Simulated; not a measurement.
# Nudged elastic band of Si2NH7O

The run: nudged elastic band of Si2NH7O. Method and program: RKS PBE0-D4/def2-SVP.

Figures and captions count atoms from 1; the log counts them from 0 in places.

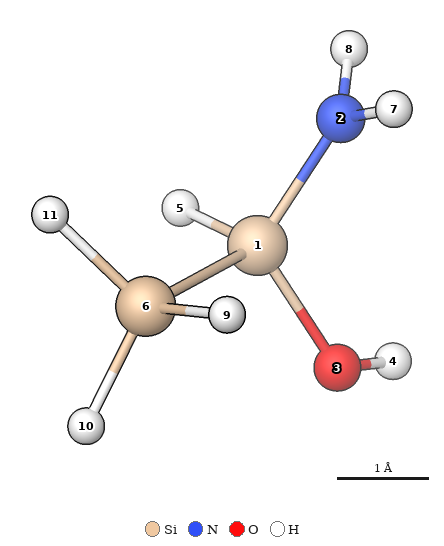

Fig. 1: The starting structure (ball-and-stick view, seen at a tilt; atoms are numbered from 1 in the order of the input). Bond lengths as drawn: H–N 1.00 to 1.01 Å, H–O 0.96 Å, H–Si 1.49 Å, N–Si 1.71 Å, O–Si 1.65 Å and Si–Si 2.34 Å.

## Summary

| quantity | value |
| --- | --- |
| outcome | converged |
| highest image above the start | 1.640 eV |
| highest image above the end | 0.311 eV |
| dipole moment (one image of the band) | 4.53 D |
| hardware | 4 threads of Arm Neoverse V1, 23 GiB of memory available, shared host |
| wall time | 2.3 min (CPU time 8.6 min) |
| peak memory | 0.48 GiB |

## Input file
```yaml
crystal:
  periodic: [false, false, false]
  atoms:
    - {symbol: Si, position_ang: [-0.408608, 0.509491, -0.153414]}
    - {symbol: N, position_ang: [0.777591, 1.433259, 0.658858]}
    - {symbol: O, position_ang: [-0.378817, 0.610787, -1.803485]}
    - {symbol: H, position_ang: [-0.453974, 1.484775, -2.191579]}
    - {symbol: H, position_ang: [-1.696152, 1.042882, 0.376483]}
    - {symbol: Si, position_ang: [-0.104243, -1.772279, 0.259862]}
    - {symbol: H, position_ang: [1.763365, 1.238741, 0.625577]}
    - {symbol: H, position_ang: [0.566487, 2.294196, 1.132108]}
    - {symbol: H, position_ang: [1.311278, -2.151312, -0.013612]}
    - {symbol: H, position_ang: [-0.988662, -2.621840, -0.582136]}
    - {symbol: H, position_ang: [-0.388366, -2.068599, 1.691337]}
basis:
  gaussian: {orbitals: def2-SVP}
hamiltonian: {xc: pbe0, dispersion: d4}
neb:
  images: 5
  climbing: true
  max_iterations: 40
  initial_path: idpp
  final_atoms:
    - {symbol: Si, position_ang: [-0.758297, 0.319879, -0.650514]}
    - {symbol: N, position_ang: [0.657991, 1.474522, 0.116469]}
    - {symbol: O, position_ang: [-0.626316, 0.566861, -2.160474]}
    - {symbol: H, position_ang: [0.487077, 2.397586, -0.276165]}
    - {symbol: H, position_ang: [-1.860503, 0.921485, 0.176841]}
    - {symbol: Si, position_ang: [-0.149135, -1.747545, 0.308446]}
    - {symbol: H, position_ang: [1.553739, 1.158124, -0.245232]}
    - {symbol: H, position_ang: [0.708685, 1.543891, 1.129373]}
    - {symbol: H, position_ang: [1.200085, -2.173285, -0.162834]}
    - {symbol: H, position_ang: [-1.130553, -2.809751, -0.035698]}
    - {symbol: H, position_ang: [-0.082873, -1.651666, 1.799788]}
```

Run as:
```bash
dft run in.yaml --threads 4 --pin off --events-out ev --progress --plain --max-ram 9574MiB
```

## Output
```
Functional definition: PBE0
  name "PBE0"
  cite "Adamo & Barone, J. Chem. Phys. 110, 6158 (1999) doi:10.1063/1.478522"
  cite "Perdew, Burke & Ernzerhof, Phys. Rev. Lett. 77, 3865 (1996) doi:10.1103/PhysRevLett.77.3865"
  parent pbe
  parameter a = 0.25
  parameter kappa = 0.804
  parameter beta = 0.06672455060314922
  exchange = (1 - a)*pbe_x(kappa = kappa, mu = beta*pi^2/3) + a*exact_x
  correlation = pbe_c(beta = beta)
1028 factors; integrals over basis functions are off by at most 4.7e-4 eV
mean field evaluation 1: about -19381.9825 eV, gradient 6.4e1 eV
mean field evaluation 2: about -19373.9101 eV, gradient 8.8e1 eV
mean field evaluation 4: about -19389.5236 eV, gradient 2.5e0 eV
mean field evaluation 8: about -19389.5450 eV, gradient 1.5e-2 eV
mean field -19389.54502727 eV, -712.5526370466 hartree, gradient 7.5e-6 eV, S^2 0.000000; 0 other end points of the search recorded, 0 dependent functions left out
the calculation of the forces begins
reference -19389.54505612 eV, -712.5526381068 hartree; 25, 25 occupied and 74, 74 virtual orbitals, 1028 factors
1027 factors; integrals over basis functions are off by at most 1.1e-3 eV
mean field evaluation 16: about -19379.0391 eV, gradient 6.8e1 eV
mean field -19388.21337156 eV, -712.5036996016 hartree, gradient 4.2e-5 eV, S^2 0.000000; 0 other end points of the search recorded, 0 dependent functions left out
[... from here on the field's lines of each further geometry are left out, up to the last ...]
WARN: NEB end point (image 0): max|allowed force component| = 5.850e-1 eV/Å (the criterion of neb.relax_end_points is 1.000e-2). That is over neb.f_tol: it is no minimum, so the barrier can be far off. Relax it first
WARN: NEB end point (image 6): max|allowed force component| = 7.559e-1 eV/Å (the criterion of neb.relax_end_points is 1.000e-2). That is over neb.f_tol: it is no minimum, so the barrier can be far off. Relax it first
NEB iter   1: max|band force component| = 5.725e0 eV/Å  barrier→ = 4.3321 eV  barrier← = 3.0032 eV  Δτ_max = 0.2000 Å  (179 SCF iters)
NEB iter   2: max|band force component| = 5.314e0 eV/Å  barrier→ = 3.2506 eV  barrier← = 1.9217 eV  Δτ_max = 0.2000 Å  (146 SCF iters)
NEB iter   3: max|band force component| = 1.392e1 eV/Å  barrier→ = 2.0450 eV  barrier← = 0.7161 eV  Δτ_max = 0.1012 Å  (142 SCF iters)
NEB iter   4: max|band force component| = 2.551e0 eV/Å  barrier→ = 1.8919 eV  barrier← = 0.5630 eV  Δτ_max = 0.1757 Å  (137 SCF iters)
NEB iter   5: max|band force component| = 1.314e0 eV/Å  barrier→ = 1.7297 eV  barrier← = 0.4007 eV  Δτ_max = 0.1973 Å  (129 SCF iters)
NEB iter   6: max|band force component| = 6.929e-1 eV/Å  barrier→ = 1.5127 eV  barrier← = 0.1838 eV  Δτ_max = 0.2000 Å  (129 SCF iters)
NEB iter   7: max|band force component| = 5.879e-1 eV/Å  barrier→ = 1.4262 eV  barrier← = 0.0972 eV  Δτ_max = 0.1592 Å  (128 SCF iters)
NEB iter   8: max|band force component| = 1.376e0 eV/Å  barrier→ = 1.4705 eV  barrier← = 0.1416 eV  CI = image 3  Δτ_max = 0.1996 Å  (128 SCF iters)
NEB iter   9: max|band force component| = 6.919e-1 eV/Å  barrier→ = 1.6522 eV  barrier← = 0.3233 eV  CI = image 3  Δτ_max = 0.1971 Å  (131 SCF iters)
NEB iter  10: max|band force component| = 1.554e0 eV/Å  barrier→ = 1.7896 eV  barrier← = 0.4607 eV  CI = image 3  Δτ_max = 0.1005 Å  (128 SCF iters)
NEB iter  11: max|band force component| = 8.258e-1 eV/Å  barrier→ = 1.7020 eV  barrier← = 0.3730 eV  CI = image 3  Δτ_max = 0.1273 Å  (124 SCF iters)
NEB iter  12: max|band force component| = 2.371e-1 eV/Å  barrier→ = 1.6546 eV  barrier← = 0.3257 eV  CI = image 3  Δτ_max = 0.0729 Å  (125 SCF iters)
NEB iter  13: max|band force component| = 7.569e-2 eV/Å  barrier→ = 1.6443 eV  barrier← = 0.3154 eV  CI = image 3  Δτ_max = 0.0627 Å  (120 SCF iters)
NEB iter  14: max|band force component| = 3.808e-1 eV/Å  barrier→ = 1.6430 eV  barrier← = 0.3141 eV  CI = image 3  Δτ_max = 0.0315 Å  (119 SCF iters)
NEB iter  15: max|band force component| = 2.111e-1 eV/Å  barrier→ = 1.6418 eV  barrier← = 0.3128 eV  CI = image 3  Δτ_max = 0.0313 Å  (118 SCF iters)
NEB iter  16: max|band force component| = 9.045e-2 eV/Å  barrier→ = 1.6407 eV  barrier← = 0.3118 eV  CI = image 3  Δτ_max = 0.0501 Å  (119 SCF iters)
NEB iter  17: max|band force component| = 9.287e-2 eV/Å  barrier→ = 1.6404 eV  barrier← = 0.3115 eV  CI = image 3  Δτ_max = 0.0118 Å  (116 SCF iters)
the calculation of the forces begins
reference -19388.22894592 eV, -712.5042719489 hartree; 25, 25 occupied and 74, 74 virtual orbitals, 1028 factors
these checks for a lower state are left out or cut short: stability, starts, cluster_reference, orbital_swaps, neighbouring_geometries, increment
1028 factors; integrals over basis functions are off by at most 1.1e-3 eV
mean field -19388.22148867 eV, -712.5039979000 hartree, gradient 8.8e-7 eV, S^2 0.000000; 0 other end points of the search recorded, 0 dependent functions left out
the calculation of the forces begins
reference -19388.22151612 eV, -712.5039989089 hartree; 25, 25 occupied and 74, 74 virtual orbitals, 1028 factors
NEB iter  18: max|band force component| = 3.503e-2 eV/Å  barrier→ = 1.6402 eV  barrier← = 0.3113 eV  CI = image 3  CI's point: of a kind that is not told: the force calls were inconclusive, a negative curvature could not be distinguished from the path's own, the only one lies far off the path, or fixed occupations may fill a level only in part  Δτ_max = 0.0000 Å  (972 SCF iters)
```

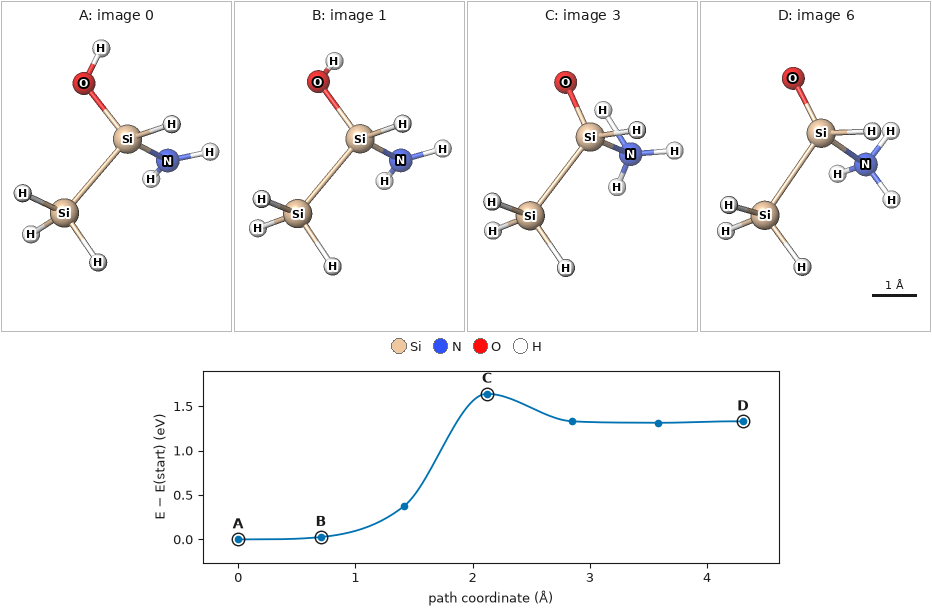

Fig. 2: Images of the last band (counted from 0; ball-and-stick, seen at a tilt) above the energy along the path; the line is a cubic interpolation that uses the forces. The highest image is number 3, 1.640 eV above the start and 0.311 eV above the end (the climbing image); the end lies 1.329 eV above the start. The path is 4.31 Å long. The band converged in 18 iterations. The end points carry forces over 0.1 eV/Å, so they aren't fully relaxed minima and the barriers are approximate.

```
Total energy: -19388.09609045 eV, -712.4993896007 hartree
Atom 0 at    -0.711725     0.299199    -0.424015 Å, force    -0.019193     0.002656     0.001681 eV/Å
Atom 1 at     0.607697     1.573764     0.084375 Å, force     0.006323    -0.007868    -0.015819 eV/Å
Atom 2 at    -0.361127     0.741930    -1.921119 Å, force    -0.005067     0.000027     0.007307 eV/Å
Atom 3 at     0.470784     1.559437    -1.109986 Å, force     0.006426     0.000512    -0.005103 eV/Å
Atom 4 at    -1.967713     0.771650     0.247906 Å, force     0.002213     0.000312    -0.000772 eV/Å
Atom 5 at    -0.084310    -1.812444     0.397591 Å, force     0.000318     0.001021    -0.001172 eV/Å
Atom 6 at     1.523430     1.265191     0.410960 Å, force     0.002533     0.005890     0.009069 eV/Å
Atom 7 at     0.338556     2.429936     0.569729 Å, force     0.001614    -0.002276     0.004424 eV/Å
Atom 8 at     1.314647    -2.122387    -0.035075 Å, force     0.003424     0.001646     0.003295 eV/Å
Atom 9 at    -0.999911    -2.876574    -0.116079 Å, force     0.004146    -0.001222    -0.002675 eV/Å
Atom 10 at    -0.130430    -1.829599     1.895712 Å, force    -0.002735    -0.000697    -0.000236 eV/Å
Dipole moment:     0.359795     0.337457     0.804451 e Å
```

## The last band as extended XYZ (Å, eV, eV/Å)
```
11
Properties=species:S:1:pos:R:3:forces:R:3 image=0 energy=-19389.73627
Si   -0.4086    0.5095   -0.1534   -0.1920  -0.2115   0.3635
N     0.7776    1.4333    0.6589    0.0261  -0.0316   0.0489
O    -0.3788    0.6108   -1.8035    0.0500  -0.1392  -0.5850
H    -0.4540    1.4848   -2.1916   -0.0169   0.1501  -0.0570
H    -1.6962    1.0429    0.3765   -0.1359   0.0205   0.0728
Si   -0.1042   -1.7723    0.2599   -0.0235   0.1505  -0.0357
H     1.7634    1.2387    0.6256    0.3173  -0.0605  -0.0012
H     0.5665    2.2942    1.1321   -0.0514   0.2825   0.1508
H     1.3113   -2.1513   -0.0136    0.1356  -0.0365  -0.0253
H    -0.9887   -2.6218   -0.5821   -0.0870  -0.0884  -0.0778
H    -0.3884   -2.0686    1.6913   -0.0224  -0.0360   0.1458
11
Properties=species:S:1:pos:R:3:forces:R:3 image=1 energy=-19389.70937
Si   -0.4967    0.4785   -0.1811    0.0249  -0.0148  -0.0075
N     0.6724    1.4541    0.6232   -0.0119   0.0302   0.0576
O    -0.4014    0.6641   -1.8453    0.0030  -0.0503   0.0284
H     0.0108    1.5072   -2.0639   -0.0577   0.0056  -0.1217
H    -1.8256    0.9341    0.3348    0.0169   0.0229  -0.0039
Si   -0.1016   -1.7850    0.2789    0.0078   0.0113  -0.0004
H     1.6650    1.2577    0.6298    0.0030  -0.0009   0.0166
H     0.4488    2.3556    1.0244    0.0207  -0.0117   0.0446
H     1.2634   -2.1622   -0.2104    0.0023  -0.0017   0.0078
H    -1.0994   -2.7040   -0.3510    0.0003   0.0188  -0.0191
H    -0.1358   -1.9999    1.7606   -0.0092  -0.0095  -0.0024
11
Properties=species:S:1:pos:R:3:forces:R:3 image=2 energy=-19389.36158
Si   -0.6000    0.4148   -0.2564    0.1774   0.1315   0.2124
N     0.6087    1.4975    0.3869   -0.0416  -0.1019   0.3880
O    -0.3861    0.8170   -1.8682    0.0315   0.0074   0.0485
H     0.2838    1.4951   -1.6245   -0.2659  -0.1496  -0.8829
H    -1.9366    0.8046    0.2904    0.0172   0.0285  -0.0685
Si   -0.0867   -1.8047    0.3251    0.0160   0.0329  -0.0153
H     1.5765    1.2328    0.5126    0.0402   0.0044   0.1615
H     0.3904    2.4037    0.7778    0.0176   0.0023   0.2019
H     1.2919   -2.1403   -0.1518    0.0123  -0.0065   0.0026
H    -1.0422   -2.8225   -0.2127   -0.0003   0.0544  -0.0332
H    -0.1000   -1.8980    1.8207   -0.0044  -0.0035  -0.0149
11
Properties=species:S:1:pos:R:3:forces:R:3 image=3 energy=-19388.09606
Si   -0.7117    0.2992   -0.4240   -0.0192   0.0027   0.0017
N     0.6077    1.5738    0.0844    0.0063  -0.0079  -0.0158
O    -0.3611    0.7419   -1.9211   -0.0051   0.0000   0.0073
H     0.4708    1.5594   -1.1100    0.0064   0.0005  -0.0051
H    -1.9677    0.7716    0.2479    0.0022   0.0003  -0.0008
Si   -0.0843   -1.8124    0.3976    0.0003   0.0010  -0.0012
H     1.5234    1.2652    0.4110    0.0025   0.0059   0.0091
H     0.3386    2.4299    0.5697    0.0016  -0.0023   0.0044
H     1.3146   -2.1224   -0.0351    0.0034   0.0016   0.0033
H    -0.9999   -2.8766   -0.1161    0.0041  -0.0012  -0.0027
H    -0.1304   -1.8296    1.8957   -0.0027  -0.0007  -0.0002
11
Properties=species:S:1:pos:R:3:forces:R:3 image=4 energy=-19388.40605
Si   -0.7825    0.2177   -0.6087   -0.0242  -0.0167  -0.0186
N     0.5902    1.5594    0.0170    0.0159  -0.0022   0.0070
O    -0.5942    0.4197   -2.1374   -0.0401  -0.0321  -0.0273
H     0.7834    1.8895   -0.9375    0.0434   0.0536   0.0276
H    -1.9416    0.8003    0.1628    0.0092   0.0062  -0.0007
Si   -0.0683   -1.7689    0.4503   -0.0031   0.0048  -0.0044
H     1.4602    1.2081    0.4215   -0.0045  -0.0179   0.0012
H     0.2543    2.3403    0.5838   -0.0080  -0.0104   0.0050
H     1.3478   -2.0789    0.0667    0.0015   0.0076   0.0032
H    -0.9324   -2.9156    0.0331    0.0074  -0.0040   0.0075
H    -0.1170   -1.6714    1.9484    0.0025   0.0111  -0.0005
11
Properties=species:S:1:pos:R:3:forces:R:3 image=5 energy=-19388.42225
Si   -0.7739    0.1677   -0.7217    0.0004   0.0001  -0.0010
N     0.5562    1.5248   -0.0226   -0.0016  -0.0030   0.0018
O    -0.5476    0.2662   -2.2520    0.0012  -0.0012  -0.0004
H     0.6027    2.1648   -0.8217   -0.0019   0.0047   0.0019
H    -1.9567    0.7978   -0.0253    0.0004   0.0000  -0.0017
Si   -0.0578   -1.7118    0.5174   -0.0001   0.0007   0.0003
H     1.4922    1.1330    0.1012    0.0005   0.0006  -0.0057
H     0.3063    2.0513    0.8171    0.0020  -0.0037   0.0027
H     1.3902   -1.9787    0.2273   -0.0002   0.0001   0.0010
H    -0.8410   -2.9397    0.1827   -0.0004   0.0004   0.0010
H    -0.1707   -1.4754    1.9975   -0.0004   0.0013   0.0001
11
Properties=species:S:1:pos:R:3:forces:R:3 image=6 energy=-19388.40733
Si   -0.6862    0.1507   -0.7790   -0.2761  -0.2348   0.4439
N     0.5209    1.5325   -0.0300   -0.0791  -0.0983   0.0632
O    -0.3717    0.1939   -2.2816    0.1691   0.0168  -0.7559
H     0.3338    2.3703   -0.5764   -0.0207   0.2233  -0.1329
H    -1.9327    0.7544   -0.1932   -0.0916   0.0572   0.0906
Si   -0.0543   -1.6928    0.5503   -0.0356   0.1226  -0.0299
H     1.4788    1.2557   -0.2276    0.2686  -0.0391  -0.0434
H     0.4293    1.7485    0.9591    0.0072   0.0946   0.2682
H     1.3748   -2.0492    0.3171    0.1420  -0.0342  -0.0269
H    -0.8958   -2.8821    0.2549   -0.0789  -0.1248  -0.0304
H    -0.1969   -1.3817    2.0065   -0.0050   0.0168   0.1535
```

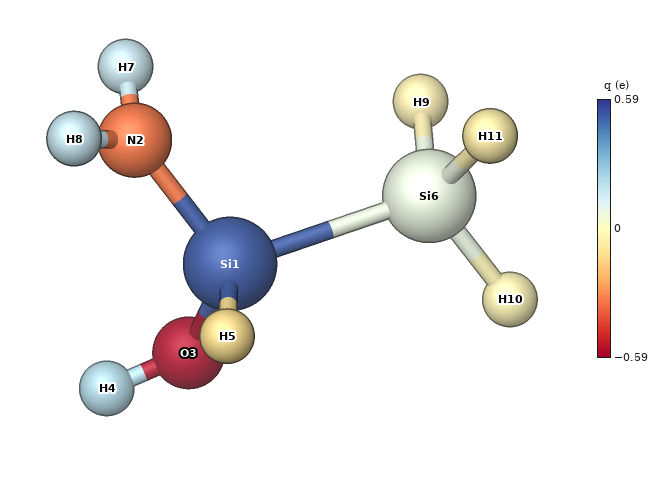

Fig. 3: Mulliken charges, as the colour of each atom (ball-and-stick view, seen at an oblique angle; atoms are numbered from 1 in the order of the input). By element: Si +0.07 to +0.52, N −0.33, O −0.56 and H −0.11 to +0.23 e.
